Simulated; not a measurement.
# Single-point calculation, with input and output: Au (part 1 of 2)

Au (Fm-3m, 27 atoms in the cell), computed with DFT, PBE, plane waves, PAW, no spin polarisation.

The structure derives from a Materials Project entry. It belongs to a series of runs on one base structure; here: the perfect crystal in a cell of 27 atoms.

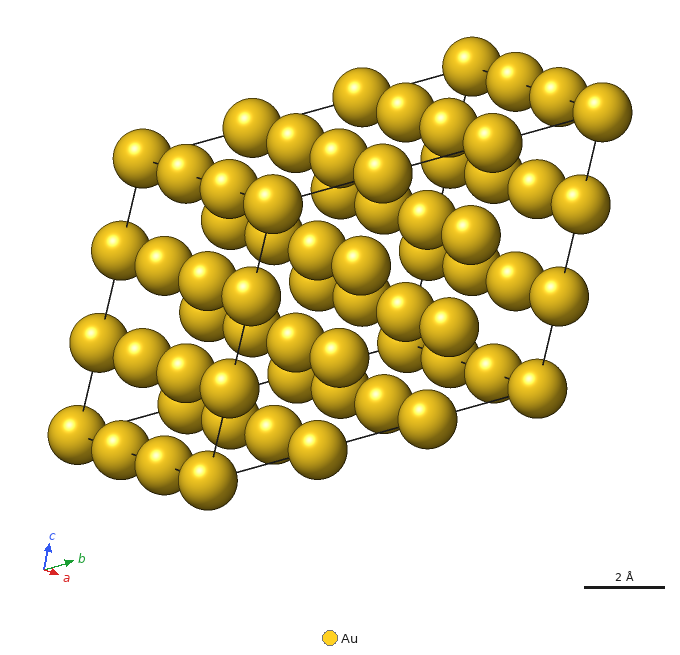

**Figure 1.** The structure as given in the input (spheres-only view of the cell of the calculation, seen slightly off an axis).

The input
```yaml
crystal:
  lattice:
    - [-6.2368442493, 6.2368442493, 0.0]
    - [-6.2368442493, 0.0, 6.2368442493]
    - [0.0, 6.2368442493, 6.2368442493]
  atoms:
    - { symbol: Au, position: [0.0, 0.0, 0.0] }
    - { symbol: Au, position: [0.3333333333, 0.0, 0.0] }
    - { symbol: Au, position: [0.0, 0.3333333333, 0.0] }
    - { symbol: Au, position: [0.0, 0.0, 0.3333333333] }
    - { symbol: Au, position: [0.6666666667, 0.0, 0.0] }
    - { symbol: Au, position: [0.3333333333, 0.3333333333, 0.0] }
    - { symbol: Au, position: [0.3333333333, 0.0, 0.3333333333] }
    - { symbol: Au, position: [0.0, 0.6666666667, 0.0] }
    - { symbol: Au, position: [0.0, 0.3333333333, 0.3333333333] }
    - { symbol: Au, position: [0.0, 0.0, 0.6666666667] }
    - { symbol: Au, position: [0.6666666667, 0.3333333333, 0.0] }
    - { symbol: Au, position: [0.6666666667, 0.0, 0.3333333333] }
    - { symbol: Au, position: [0.3333333333, 0.6666666667, 0.0] }
    - { symbol: Au, position: [0.3333333333, 0.3333333333, 0.3333333333] }
    - { symbol: Au, position: [0.3333333333, 0.0, 0.6666666667] }
    - { symbol: Au, position: [0.0, 0.6666666667, 0.3333333333] }
    - { symbol: Au, position: [0.0, 0.3333333333, 0.6666666667] }
    - { symbol: Au, position: [0.6666666667, 0.6666666667, 0.0] }
    - { symbol: Au, position: [0.6666666667, 0.3333333333, 0.3333333333] }
    - { symbol: Au, position: [0.6666666667, 0.0, 0.6666666667] }
    - { symbol: Au, position: [0.3333333333, 0.6666666667, 0.3333333333] }
    - { symbol: Au, position: [0.3333333333, 0.3333333333, 0.6666666667] }
    - { symbol: Au, position: [0.0, 0.6666666667, 0.6666666667] }
    - { symbol: Au, position: [0.6666666667, 0.6666666667, 0.3333333333] }
    - { symbol: Au, position: [0.6666666667, 0.3333333333, 0.6666666667] }
    - { symbol: Au, position: [0.3333333333, 0.6666666667, 0.6666666667] }
    - { symbol: Au, position: [0.6666666667, 0.6666666667, 0.6666666667] }
basis:
  ecutwfc: 420
  xc_grid: 2
kpoints:
  mp_grid: { grid: [4, 4, 4], shift: [0.0, 0.0, 0.0] }
hamiltonian:
  xc: pbe
scf:
  occupations: { method: gaussian, width: 0.1 }
output:
  forces: true
  stress: true
  eigenvalues: true
  write_density: true
  write_potential: true
  elf: true
  volumetric_format: npy
```

Run on 4 threads of Intel Xeon @ 2.70GHz, 189 GiB of memory available, shared host.

Run as:
```bash
dft run input.yaml --threads 4 --pin off --max-ram 8192MiB --backend cpu --events-out ev --progress --plain --runs-dir out
```

Log
```
Engine: dft, x86_64-unknown-linux-gnu
Pseudopotentials: kind: paw
Pseudopotential: Au, paw, valence charge 19, recommended cutoff 420 eV (normal), Au.paw
Functional definition: PBE
  parameter kappa = 0.804
  parameter beta = 0.06672455060314922
  exchange = pbe_x(kappa = kappa, mu = beta*pi^2/3)
  correlation = pbe_c(beta = beta)
Crystal: 27 atoms, lattice volume = 485.204 Å³
Basis set: ecut = 420 eV, 9409 PW (Γ), exchange–correlation on 120×120×120 points (8 copies of the dense FFT grid, shifted against one another)
Bands: 308, of which v1, the nominal top of the filled ones, is band 257 counted from 1 (256 counted from 0)
Symmetry: 1296 space group operations
Space group: Fm-3m (ITA 225), of the structure as read, at distance tolerance 7.9e-5 Å
k-points: 8 of 64
Non-local potential: Au, projectors of the file, l = 0: 3, l = 1: 2, l = 2: 2, l = 3: 1
PAW form: soft (Blöchl's): semilocal exchange-correlation on the pseudo side does not see the compensation charge
PAW one-centre angular grid: Au, 590 points (default); XC on 64 Gauss nodes
Initial density: superposition of atomic densities (neutral atoms: chi_scale 0, normalization atom), corrected by the library's trained network
Initial wavefunctions: pseudopotential atomic-orbital guess
Functional: x = pbe(κ = 0.804, μ = 0.2195149727645171), c = pbe(β = 0.06672455060314922)
SCF iter   1: F=—  HF=-355031.623406 eV  |F-HF|=—  |Δ(HF+E_count)|=         —  Δρ=1.41e-3  dr2=1.27e-3  ethr=1.77e-3  ⟨swp⟩=4.8  Hψ=7580  notcnv=0  defer=150
preconditioner: auto → Kerker (q_TF=auto, 2.754 Å⁻¹)  [metal: Δε(μ)=0.095 eV  Ē_g=9.991 eV  σ=0.100 eV  W_gap=0.46  n_scr=168 (ndim 8)  ℏωp=29.1 eV  f_vac=0.000  D(μ)=10.26/eV (n_scr^D=58)]
SCF iter   2: F=—  HF=-355031.637753 eV  |F-HF|=—  |Δ(HF+E_count)|=   1.43e-2  Δρ=7.97e-4  dr2=4.58e-4  ethr=2.48e-7  ⟨swp⟩=2.8  Hψ=5785  notcnv=0  defer=197
SCF iter   3: F=—  HF=-355031.640782 eV  |F-HF|=—  |Δ(HF+E_count)|=   3.03e-3  Δρ=4.23e-5  dr2=2.08e-6  ethr=8.92e-8  ⟨swp⟩=2.0  Hψ=3309  notcnv=0  defer=197
SCF iter   4: F=—  HF=-355031.637943 eV  |F-HF|=—  |Δ(HF+E_count)|=   2.84e-3  Δρ=9.88e-6  dr2=3.32e-7  ethr=4.06e-10  ⟨swp⟩=2.0  Hψ=3272  notcnv=0  defer=197
iter 5 did not close the SCF: its close was put off for the readings that it lacked (scf_convergence_deferred on its scf_iter line)
SCF iter   5: F=-355031.637943 eV  HF=-355031.637943 eV  |F-HF|=8.15e-9  |Δ(HF+E_count)|=   1.02e-7  Δρ=3.36e-6  dr2=5.07e-8  ethr=6.48e-11  ⟨swp⟩=2.0  Hψ=2798  notcnv=0  defer=197
SCF iter   6: F=-355031.637943 eV  HF=-355031.637943 eV  |F-HF|=7.57e-10  |Δ(HF+E_count)|=   8.32e-9  Δρ=9.40e-7  dr2=3.69e-9  ethr=9.88e-12  ⟨swp⟩=11.9  Hψ=16795  notcnv=0
SCF 1 converged in 6 iterations: F = -355031.637943 eV  dr2 = 3.69e-9
  greatest PAW one-centre occupation: 1.000 electrons in one spin orbital (limit 2), on the Au atom at site 26 (counted from 0), in its partial waves of l = 0
```

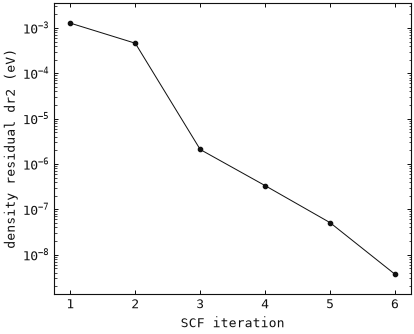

**Figure 2.** Convergence of the self-consistent field: density residual dr2 against the SCF iteration. The residual falls at every step.

```
SCF converged after 6 iterations
Free energy (F): -355031.637943 eV
Harris-Foulkes:  -355031.637943 eV  (|F-HF|=7.57e-10)
Internal energy: -355031.586582 eV  (E = F + TS)
E sigma→0 (E₀):  -355031.612262 eV
Entropy (-TS):   -0.051361 eV (-1.902 meV/atom)
Fermi energy:    19.157592 eV
--- Per-component energies (eV) ---
  E_band       = -6200.044939
  E_kinetic    = 16311.375408
  E_local      = -48140.391849  (includes V_loc(G=0)·N_el)
  E_nonlocal   = 2008.517290
  E_hartree    = 20401.229110
  E_xc         = -6146.829854
  E_vxc        = -7418.434806  (∫ρ·V_xc dr)
  E_paw        = -262082.551990  (= ΣΔE_a)
  E_vpaw       = -9763.613139  (= ΣTr[D̂ρ^β])
  E_aug_tail   = 0.037407  (compensation charges beyond the density's cutoff)
  E_ewald      = -77382.972103
  E_smearing   = -0.051361  (= −TS)
  E_closure    = -0.000000  (closes the sum)
  Σ components = -355031.637943   (vs F -355031.637943, Δ=0.00e0)
--- Forces (eV/Å), atoms counted from 1 ---
  atom   1  Au    -0.00000000     0.00000000    -0.00000000
  atom   2  Au     0.00000000     0.00000000     0.00000000
  atom   3  Au    -0.00000000    -0.00000000     0.00000000
  atom   4  Au    -0.00000000     0.00000000    -0.00000000
  atom   5  Au    -0.00000000     0.00000000    -0.00000000
  atom   6  Au    -0.00000000     0.00000000     0.00000000
  atom   7  Au     0.00000000    -0.00000000    -0.00000000
  atom   8  Au     0.00000000    -0.00000000     0.00000000
  atom   9  Au     0.00000000    -0.00000000    -0.00000000
  atom  10  Au    -0.00000000     0.00000000    -0.00000000
  atom  11  Au    -0.00000000    -0.00000000    -0.00000000
  atom  12  Au    -0.00000000     0.00000000     0.00000000
  atom  13  Au     0.00000000    -0.00000000    -0.00000000
  atom  14  Au    -0.00000000     0.00000000    -0.00000000
  atom  15  Au    -0.00000000     0.00000000    -0.00000000
  atom  16  Au    -0.00000000    -0.00000000    -0.00000000
  atom  17  Au     0.00000000    -0.00000000     0.00000000
  atom  18  Au    -0.00000000    -0.00000000     0.00000000
  atom  19  Au    -0.00000000     0.00000000     0.00000000
  atom  20  Au    -0.00000000    -0.00000000    -0.00000000
  atom  21  Au    -0.00000000     0.00000000     0.00000000
  atom  22  Au    -0.00000000     0.00000000     0.00000000
  atom  23  Au    -0.00000000     0.00000000     0.00000000
  atom  24  Au    -0.00000000     0.00000000     0.00000000
  atom  25  Au    -0.00000000     0.00000000    -0.00000000
  atom  26  Au    -0.00000000    -0.00000000     0.00000000
  atom  27  Au    -0.00000000    -0.00000000     0.00000000
  max |Σ_I F_I| component: 7.21e-27 eV/Å
--- Stress (GPa, compression-positive) ---
        0.129024      -0.000000       0.000000
        0.000000       0.129024      -0.000000
       -0.000000       0.000000       0.129024
  P = ⅓ Tr σ = 0.1290 GPa (1.290 kbar)
--- Band table (eV; the first three rows and the last of 8) ---
  k-point 0: bands = ["-86.0442", "-86.0376", "-86.0376", "-86.0376", "-86.0376", "-86.0376", "-86.0376", "-86.0376", "-86.0376", "-86.0353", ... 98 levels left out ..., "9.8930", "12.2064", "12.2064", "12.2064", "12.2064", "12.2064", "12.2064", "12.2064", "12.2064", "12.8061", "12.8061", "12.8061", "12.8061", "12.8061", "12.8061", "13.3251", "13.3251", "13.3251", "13.3251", "13.3251", "13.3251", "13.4517", "13.4517", "13.4517", "13.4517", "13.4517", "13.4517", "13.4517", "13.4517",
      "13.4517", "13.4517", "13.4517", "13.4517", "14.2172", "14.2172", "14.2172", "14.2172", "14.2172", "14.2172", "14.2172", "14.2172", "14.2172", "14.2172", "14.2172", "14.2172", "14.7987", "14.7987", "14.7987", "14.9404", "14.9404", "14.9404", "14.9404", "14.9404", "14.9404", "14.9404", "14.9404", "14.9404", "14.9404", "14.9404", "14.9404", "14.9404", "14.9404", "14.9404", "14.9404", "15.0018", "15.0018", "15.0018", "15.0018", "15.0018",
      "15.0018", "15.0018", "15.0018", "15.0018", "15.0018", "15.0018", "15.0018", "15.5225", "15.5225", "15.5225", "15.5225", "15.5225", "15.5225", "15.5225", "15.5225", "16.0917", "16.0917", "16.0917", "16.0917", "16.0917", "16.0917", "16.0917", "16.0917", "16.0917", "16.0917", "16.0917", "16.0917", "16.1834", "16.1834", "16.4047", "16.4047", "16.4047", "16.4047", "16.4047", "16.4047", "16.6570", "16.6570", "16.6570", "16.6570", "16.6570",
      "16.6570", "16.6570", "16.6570", "16.6570", "16.6570", "16.6570", "16.6570", "16.7471", "16.7471", "16.7471", "16.7471", "16.7471", "16.7471", "16.7471", "16.7471", "16.7471", "16.7471", "16.7471", "16.7471", "16.7471", "16.7471", "16.7471", "16.7471", "16.8804", "16.8804", "16.8804", "16.8804", "16.8804", "16.8804", "16.8804", "16.8804", "16.8804", "16.8804", "16.8804", "16.8804", "16.9579", "16.9579", "16.9579", "16.9579", "16.9579",
      "16.9579", "21.5332", "21.5332", "21.5332", "21.5332", "21.5332", "21.5332", "21.5332", "21.5332", "21.5332", "21.5332", "21.5332", "21.5332", "25.4383", "25.4383", "25.4383", "25.4383", "25.4383", "25.4383", "25.4383", "25.4383", "25.4383", "25.4383", "25.4383", "25.4383", "26.0710", "26.0710", "26.0710", "26.0710", "26.0710", "26.0710", "26.0710", "26.0710", "26.0710", "26.0710", "26.0710", "26.0710", "26.7819", "26.7819", "26.7819",
      "26.7819", "26.7819", "26.7819", "26.7819", "26.7819", "30.8521", "30.8521", "30.8521", "30.8521", "30.8521", "30.8521"]
```

Time and hardware: the PBE single point behind this (27 atoms in its input) took 29 s of wall time on 4 threads of Intel Xeon at 2.7 GHz. The machine was shared with other jobs. The program was a development build.
